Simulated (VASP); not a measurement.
# NaNiO2: magnetic orders

Is NaNiO2 a ferromagnet or an antiferromagnet at this level? The start is a cell from a database of measured crystal structures.

Calculated with VASP 6.6.1; PBE, DFT+U (Ni d 6 eV), spin-polarised, from parallel moments; plane waves and PAW (Na_pv, Ni, O), in the first sound run; inputs show where later runs differ.

### 1. The starting structure

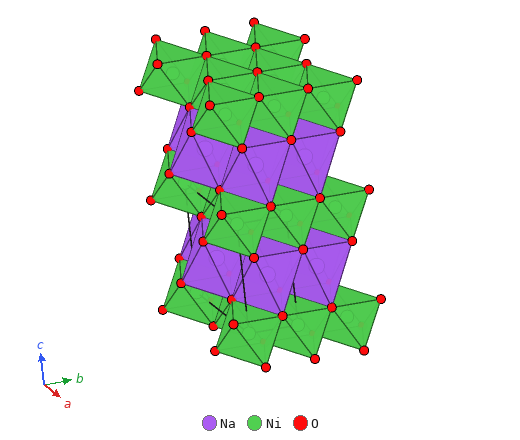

The cell as given, from a free direction (sodium purple, nickel green, oxygen red). 1×2×2 cells are drawn. This picture shows the conventional cell, with its axes. Some periodic images of atoms are drawn too.

Structure file:

```xyz
4
Lattice="2.6650 -1.4300 0.0000 2.6650 1.4300 0.0000 -1.9577 0.0000 5.2360" Properties=species:S:1:pos:R:3 pbc="T T T"
Na    1.6862    0.0000    2.6180
Ni    0.0000    0.0000    0.0000
O    -0.0746    0.0000    4.1626
O     3.4469    0.0000    1.0734
```

### 2. Magnetic order, 4 atoms, start order ferro

Each run starts from other signs of the moments at the same geometry and cutoff; gentle mixing helps it keep them. Any wave vector in a name is a fraction of the reciprocal vectors of the first cell as typed.

The input, INCAR:

```
SYSTEM = NaNiO2
PREC = Accurate
ENCUT = 480
EDIFF = 1E-06
NELM = 150
ISMEAR = -1
SIGMA = 0.05
LREAL = .FALSE.
ALGO = Normal
GGA = PE
NBANDS = 21
ISPIN = 2
MAGMOM = 0 2 0 0
LDAU = .TRUE.
LDAUTYPE = 2
LDAUL = -1 2 -1
LDAUU = 0 6 0
LDAUJ = 0 0 0
LDAUPRINT = 1
LASPH = .TRUE.
LMAXMIX = 4
LORBIT = 11
LWAVE = .FALSE.
LCHARG = .TRUE.
KPAR = 4
AMIX = 0.2
BMIX = 1E-04
AMIX_MAG = 0.8
BMIX_MAG = 1E-04
```

The input, POSCAR:

```
NaNiO2
1.0
    2.6650000000     -1.4300000000      0.0000000000
    2.6650000000      1.4300000000      0.0000000000
   -1.9576592612      0.0000000000      5.2359975379
Na Ni O
1 1 2
Direct
    0.5000000000      0.5000000000      0.5000000000
    0.0000000000      0.0000000000      0.0000000000
    0.2780000000      0.2780000000      0.7950000000
    0.7220000000      0.7220000000      0.2050000000
```

The input, KPOINTS:

```
Automatic mesh
0
Gamma
12 12 6
0 0 0
```

PAW data sets: Na_pv, Ni and O (PBE family, release 64).

The run is started by

```bash
$ mpirun -np 4 vasp_std
```

Log:

```text
[banner, memory and clock lines left out]
running    4 mpi-ranks, on    1 nodes
 distrk:  each k-point on    1 cores,    4 groups
 distr:  one band on    1 cores,    1 groups

 POSCAR found type information on POSCAR NaNiO
 POSCAR found :  3 types and       4 ions
 LDA part: xc-table for (Slater+PW92), standard interpolation
 POSCAR, INCAR and KPOINTS ok, starting setup
 FFT: planning ... GRIDC
 FFT: planning ... GRID_SOFT
 FFT: planning ... GRID
 WAVECAR not read
 entering main loop
       N       E                     dE             d eps       ncg     rms          rms(c)
DAV:   1     0.266759700548E+03    0.26676E+03   -0.13968E+04 20580   0.168E+03
DAV:   2     0.351789190474E+01   -0.26324E+03   -0.24527E+03 21412   0.411E+02
DAV:   3    -0.231811891873E+02   -0.26699E+02   -0.26291E+02 24123   0.139E+02
DAV:   4    -0.237570353996E+02   -0.57585E+00   -0.57500E+00 22133   0.218E+01
DAV:   5    -0.237684443399E+02   -0.11409E-01   -0.11408E-01 24527   0.300E+00    0.266E+01
DAV:   6    -0.171435126980E+02    0.66249E+01   -0.21967E+01 27633   0.819E+01    0.213E+01
DAV:   7    -0.177832986344E+02   -0.63979E+00   -0.22715E+00 22611   0.184E+01    0.130E+01
DAV:   8    -0.181913653070E+02   -0.40807E+00   -0.74609E-01 23857   0.150E+01    0.812E+00
DAV:  10    -0.186061748162E+02   -0.10617E+00   -0.92172E-02 24793   0.342E+00    0.339E+00
DAV:  11    -0.186942251066E+02   -0.88050E-01   -0.14991E-01 26663   0.108E+01    0.135E+00
DAV:  12    -0.186996050306E+02   -0.53799E-02   -0.38811E-02 22809   0.167E+00    0.101E+00
DAV:  13    -0.187038606117E+02   -0.42556E-02   -0.30953E-02 29199   0.199E+00    0.340E-01
DAV:  14    -0.187049523725E+02   -0.10918E-02   -0.31962E-03 25045   0.133E+00    0.185E-01
DAV:  15    -0.187053821437E+02   -0.42977E-03   -0.30750E-03 28499   0.445E-01    0.103E-01
DAV:  16    -0.187055456061E+02   -0.16346E-03   -0.36636E-04 25512   0.238E-01    0.628E-02
DAV:  17    -0.187056329821E+02   -0.87376E-04   -0.24184E-04 28403   0.168E-01    0.329E-02
DAV:  18    -0.187056946144E+02   -0.61632E-04   -0.23186E-04 26994   0.145E-01    0.188E-02
DAV:  19    -0.187057204205E+02   -0.25806E-04   -0.78045E-05 25009   0.741E-02    0.155E-02
DAV:  20    -0.187057435380E+02   -0.23118E-04   -0.96156E-05 23314   0.848E-02    0.111E-02
DAV:  21    -0.187057592382E+02   -0.15700E-04   -0.95956E-05 23010   0.802E-02    0.773E-03
DAV:  22    -0.187057661417E+02   -0.69035E-05   -0.31625E-05 19110   0.456E-02    0.624E-03
DAV:  23    -0.187057707120E+02   -0.45703E-05   -0.23255E-05 16681   0.409E-02    0.458E-03
DAV:  24    -0.187057745072E+02   -0.37952E-05   -0.51225E-05 17863   0.597E-02    0.312E-03
DAV:  25    -0.187057760122E+02   -0.15050E-05   -0.20808E-05 18605   0.366E-02    0.240E-03
DAV:  26    -0.187057765580E+02   -0.54578E-06   -0.18435E-06 13239   0.130E-02
   1 F= -.18705777E+02 E0= -.18705028E+02  d E =-.149766E-02  mag=     1.0000
```

Run time: 5.9 min. Hardware: 4 MPI ranks of AMD EPYC 7R13 (Zen 3), shared host; peak memory 1.5 GiB.

Lines that name or quote the potential files are left out of all logs, and their timing lines are given in words.

OUTCAR, selected parts (step 2):

```text
ion  position               nearest neighbor table
   1  0.500  0.500  0.500-   3 2.29   3 2.29   4 2.29   4 2.29   3 2.34   4 2.34
   2  0.000  0.000  0.000-   4 1.95   4 1.95   3 1.95   3 1.95   3 2.17   4 2.17
   3  0.278  0.278  0.795-   2 1.95   2 1.95   2 2.17   1 2.29   1 2.29   1 2.34
   4  0.722  0.722  0.205-   2 1.95   2 1.95   2 2.17   1 2.29   1 2.29   1 2.34

  LATTYP: Found a base centered monoclinic cell.
 ALAT       =     5.3300000000
 B/A-ratio  =     0.5365853659
 C/A-ratio  =     1.0487804878
 COS(beta)  =    -0.3502073813

 Subroutine GETGRP returns: Found  4 space group operations
 (whereof  4 operations were pure point group operations)

The static configuration has the point symmetry C_2h.

 Found    242 irreducible k-points:

   k-points           NKPTS =    242   k-points in BZ     NKDIM =    242   number of bands    NBANDS=     21

   dimension x,y,z NGX =    24 NGY =   24 NGZ =   40
   dimension x,y,z NGXF=    48 NGYF=   48 NGZF=   80

   ENCUT  =  480.0 eV  35.28 Ry    5.94 a.u.   5.40  5.40  9.99*2*pi/ulx,y,z

   NELECT =      29.0000    total number of electrons

 k-points in reciprocal lattice and weights: Automatic mesh
   0.00000000  0.00000000  0.00000000       0.001
   0.08333333  0.00000000  0.00000000       0.005
   0.16666667  0.00000000 -0.00000000       0.005
   0.25000000  0.00000000 -0.00000000       0.005
   0.33333333  0.00000000 -0.00000000       0.005
   0.41666667  0.00000000  0.00000000       0.005
   0.50000000  0.00000000 -0.00000000       0.002
   0.08333333  0.08333333  0.00000000       0.002
   0.16666667  0.08333333  0.00000000       0.005
[...]
-0.41666667  0.41666667  0.50000000       0.002
   0.50000000  0.50000000  0.50000000       0.001

atom =   2  type =  2  l = 2

 onsite density matrix

spin component  1

  0.9125 -0.1151  0.0000  0.0000  0.0000
 -0.1151  0.8038  0.0000  0.0000  0.0000
  0.0000  0.0000  0.9868  0.0056  0.0013
  0.0000  0.0000  0.0056  1.0103 -0.0208
  0.0000  0.0000  0.0013 -0.0208  1.0092

spin component  2

  0.7715 -0.2981  0.0000  0.0000  0.0000
 -0.2981  0.5669  0.0000  0.0000  0.0000
  0.0000  0.0000  0.9829 -0.0325  0.0304
  0.0000  0.0000 -0.0325  0.5046  0.3825
  0.0000  0.0000  0.0304  0.3825  0.6857

 occupancies and eigenvectors

  o =  0.1996  v =  0.0000  0.0000  0.0000  0.0000  0.0000  0.0000  0.0000  0.0565  0.7829 -0.6196      0.0000  0.0000  0.0000  0.0000  0.0000  0.0000  0.0000  0.0000  0.0000  0.0000
  o =  0.3541  v =  0.0000  0.0000  0.0000  0.0000  0.0000 -0.5811 -0.8138  0.0000  0.0000  0.0000      0.0000  0.0000  0.0000  0.0000  0.0000  0.0000  0.0000  0.0000  0.0000  0.0000
  o =  0.7308  v = -0.5353 -0.8447  0.0000  0.0000  0.0000  0.0000  0.0000  0.0000  0.0000  0.0000      0.0000  0.0000  0.0000  0.0000  0.0000  0.0000  0.0000  0.0000  0.0000  0.0000
  o =  0.9828  v =  0.0000  0.0000  0.7854 -0.4665 -0.4067  0.0000  0.0000  0.0000  0.0000  0.0000      0.0000  0.0000  0.0000  0.0000  0.0000  0.0000  0.0000  0.0000  0.0000  0.0000
  o =  0.9829  v =  0.0000  0.0000  0.0000  0.0000  0.0000  0.0000  0.0000 -0.8236  0.3873  0.4143      0.0000  0.0000  0.0000  0.0000  0.0000  0.0000  0.0000  0.0000  0.0000  0.0000
  o =  0.9844  v =  0.0000  0.0000  0.0000  0.0000  0.0000 -0.8138  0.5811  0.0000  0.0000  0.0000      0.0000  0.0000  0.0000  0.0000  0.0000  0.0000  0.0000  0.0000  0.0000  0.0000
  o =  0.9855  v = -0.8447  0.5353  0.0000  0.0000  0.0000  0.0000  0.0000  0.0000  0.0000  0.0000      0.0000  0.0000  0.0000  0.0000  0.0000  0.0000  0.0000  0.0000  0.0000  0.0000
  o =  0.9907  v =  0.0000  0.0000  0.0000  0.0000  0.0000  0.0000  0.0000 -0.5643 -0.4869 -0.6667      0.0000  0.0000  0.0000  0.0000  0.0000  0.0000  0.0000  0.0000  0.0000  0.0000
  o =  0.9927  v =  0.0000  0.0000  0.6150  0.5138  0.5982  0.0000  0.0000  0.0000  0.0000  0.0000      0.0000  0.0000  0.0000  0.0000  0.0000  0.0000  0.0000  0.0000  0.0000  0.0000
  o =  1.0308  v =  0.0000  0.0000 -0.0701 -0.7200  0.6904  0.0000  0.0000  0.0000  0.0000  0.0000      0.0000  0.0000  0.0000  0.0000  0.0000  0.0000  0.0000  0.0000  0.0000  0.0000

 average (electrostatic) potential at core
       1 -43.5543       2 -87.5626       3 -70.4283       4 -70.4283

 E-fermi :   3.8949

 spin component 1
 k-point     1 :       0.0000    0.0000    0.0000
  band No.  band energies     occupation
    ...
     11       1.1374      1.00000
     12       2.8457      1.00000
     13       3.0350      1.00000
     14       3.1276      1.00000
     15       3.7994      0.87094
     16       4.9043      0.00000
     17       8.5068      0.00000
     18      12.3598      0.00000
     19      14.5096      0.00000
     20      20.0607      0.00000
    ...

 k-point     2 :       0.0833    0.0000    0.0000
  band No.  band energies     occupation
    ...
     11       1.1038      1.00000
     12       2.7387      1.00000
     13       2.8905      1.00000
     14       3.1064      1.00000
     15       3.7108      0.97543
     16       4.7209      0.00000
     17       8.8808      0.00000
     18      12.6498      0.00000
     19      14.5706      0.00000
     20      19.9478      0.00000
    ...

 k-point     3 :       0.1667    0.0000   -0.0000
  band No.  band energies     occupation
    ...
     11       0.9776      1.00000
     12       2.1972      1.00000
     13       2.8425      1.00000
     14       3.0728      1.00000
     15       3.4461      0.99987
     16       4.3643      0.00008
     17       9.7849      0.00000
     18      13.3235      0.00000
     19      14.7477      0.00000
     20      18.9553      0.00000
    ...

 k-point     4 :       0.2500    0.0000   -0.0000
  band No.  band energies     occupation
    ...
     11       0.7698      1.00000
     12       1.7834      1.00000
     13       2.5046      1.00000
     14       2.7151      1.00000
     15       3.3619      0.99998
     16       4.2098      0.00184
     17      10.8938      0.00000
     18      13.9075      0.00000
     19      15.0459      0.00000
     20      17.6520      0.00000
    ...

 k-point     5 :       0.3333    0.0000   -0.0000
  band No.  band energies     occupation
    ...
     11       0.6654      1.00000
     12       1.2709      1.00000
     13       1.9774      1.00000
     14       2.3302      1.00000
     15       3.4384      0.99989
     16       4.2528      0.00078
     17      12.0230      0.00000
     18      14.0389      0.00000
     19      15.3043      0.00000
     20      16.5250      0.00000
    ...

 k-point     6 :       0.4167    0.0000    0.0000
  band No.  band energies     occupation
    ...
     11       0.4318      1.00000
     12       0.8491      1.00000
     13       1.5939      1.00000
     14       2.0465      1.00000
     15       3.4992      0.99963
     16       4.3485      0.00011
     17      13.0613      0.00000
     18      13.9030      0.00000
     19      15.2807      0.00000
     20      15.6540      0.00000
    ...

  Total       -0.0523956     -0.2459909     -0.3100720      0.0000000      0.0000000     -0.5035090
  in kB       -2.1035016     -9.8756770    -12.4483134      0.0000000      0.0000000    -20.2141359
  external PRESSURE =      -8.1424973 kB  Pullay stress =       0.0000000 kB

  energy-cutoff  :      480.00
  volume of cell :       39.91
      direct lattice vectors                 reciprocal lattice vectors
     2.665000000 -1.430000000  0.000000000     0.187617261 -0.349650350  0.070147219
     2.665000000  1.430000000  0.000000000     0.187617261  0.349650350  0.070147219
    -1.957659261  0.000000000  5.235997538     0.000000000  0.000000000  0.190985575

 POSITION                                       TOTAL-FORCE (eV/Angst)
 -----------------------------------------------------------------------------------
      1.68617      0.00000      2.61800        -0.000000     -0.000000      0.000000
      0.00000      0.00000      0.00000        -0.000000      0.000000      0.000000
     -0.07460      0.00000      4.16262         0.325927      0.000000      0.792653
      3.44694      0.00000      1.07338        -0.325927      0.000000     -0.792653
 -----------------------------------------------------------------------------------
    total drift:                                0.000000      0.000000      0.000000

  FREE ENERGIE OF THE ION-ELECTRON SYSTEM (eV)
  ---------------------------------------------------
  free  energy   TOTEN  =       -18.7057765580 eV

  energy  without entropy=      -18.7042789009  energy(sigma->0) =      -18.70502773

 total charge
# of ion       s       p       d       tot
------------------------------------------
    1        0.071   6.013   0.000   6.084
    2        0.403   0.550   8.205   9.158
    3        1.568   3.408   0.000   4.976
    4        1.568   3.408   0.000   4.976
--------------------------------------------------
tot          3.610  13.378   8.205  25.193

 magnetization (x)
# of ion       s       p       d       tot
------------------------------------------
    1        0.002  -0.000   0.000   0.002
    2        0.012   0.009   1.210   1.231
    3        0.004  -0.098   0.000  -0.094
    4        0.004  -0.098   0.000  -0.094
--------------------------------------------------
tot          0.022  -0.187   1.210   1.045

[... 6 further parts left out ...]
```

The cell holds one magnetic atom, so no antiferromagnetic order fits into it. The gap is read on the k-mesh alone, so it is an upper bound where the band edges lie off the mesh. The gap is under twice the smearing width, so the edge states are partly filled and the run can't tell a small gap from a semimetal.

This step gave:

```yaml
electronic_cycles: 26
electrons: 29
free_energy_toten: -18.71 eV
energy_at_zero_smearing: -18.71 eV
fermi_energy: 3.895 eV
moment_of_the_cell_from_the_last_line_of_the_log: 1 μB
metallic: no
gap_on_the_k_mesh: 0.08920 eV
least_direct_gap_on_the_k_mesh: 0.5053 eV
```

Spin moment in the PAW sphere by atom:

```
atom  spin moment in the PAW sphere (μB)
 Na1                                0.00
 Ni2                                1.23
  O3                               -0.09
  O4                               -0.09
```

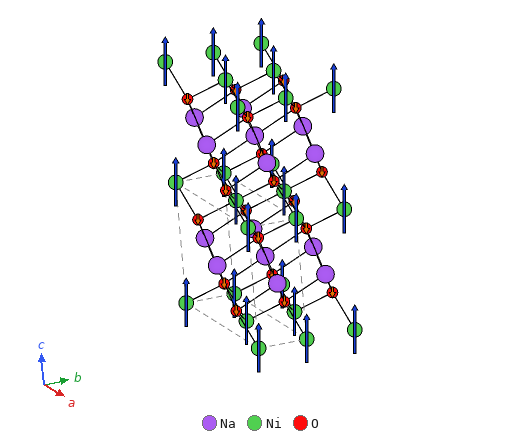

Spin moment in the PAW sphere as arrows, the longest 1.23 μB. Up and down stand for the sign. Arrows give size and sign along the axis of quantisation, drawn up and down the page. Each arrow also spans its atom, so small moments look longer than they are. The two directions have two colours. 1×2×2 conventional cells are drawn. Some periodic images of atoms are drawn too.

Force by atom:

```
atom  x (eV/Å)  y (eV/Å)  z (eV/Å)   size
 Na1     0.000     0.000     0.000  0.000
 Ni2     0.000     0.000     0.000  0.000
  O3     0.326     0.000     0.793  0.857
  O4    -0.326     0.000    -0.793  0.857
```

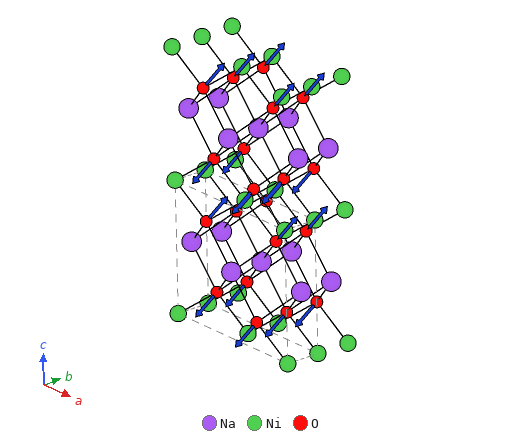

Force as arrows, the longest 0.857 eV/Å. 1×2×2 conventional cells are drawn. Some periodic images of atoms are drawn too.

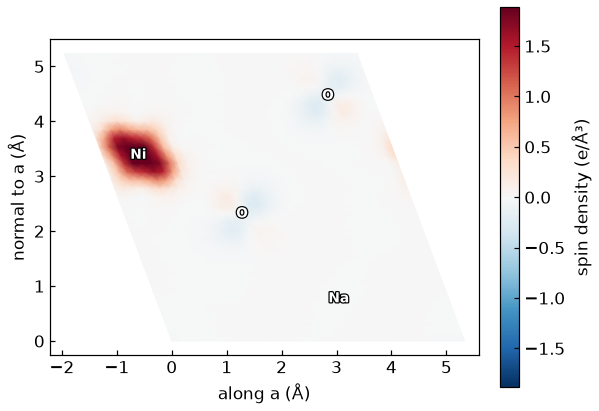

Spin density in the ac plane of the conventional cell at fractional y = 0.000, with atoms of Na and Ni and O within 0.2 Å of it. The map starts off the cell's origin, so that atoms lie inside it.

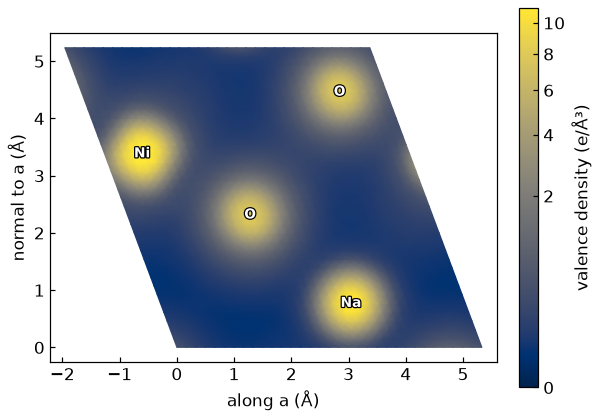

Valence density in the ac plane of the conventional cell at fractional y = 0.000, with atoms of Na and Ni and O within 0.2 Å of it. It is the smooth field of the valence electrons, not physical close to the nuclei. The map starts off the cell's origin, so that atoms lie inside it. The colour scale is stretched toward low values.

The largest moment at the end is 1.23 μB, and the moments of the cell sum to 1.00 μB.

(Continued in part 2 of 3.)

[Lines on the potential files, build, host, timing and source positions are cut from VASP's logs without a mark.]

[Logs are printed without paths, hosts, clocks, repeated set-up lines and the standing remarks that a program may print on its own settings, such as how far it seeks lower states.]

[Hosts, paths, dates, database ids (printed as entryN), source tags and the programs' standing remarks are cut or masked in the printed files.]

[Runs that stopped without an error message from VASP are left out.]

[In band tables of VASP the shares of atoms and orbitals are scaled to a sum of 1 inside the atoms' spheres.]
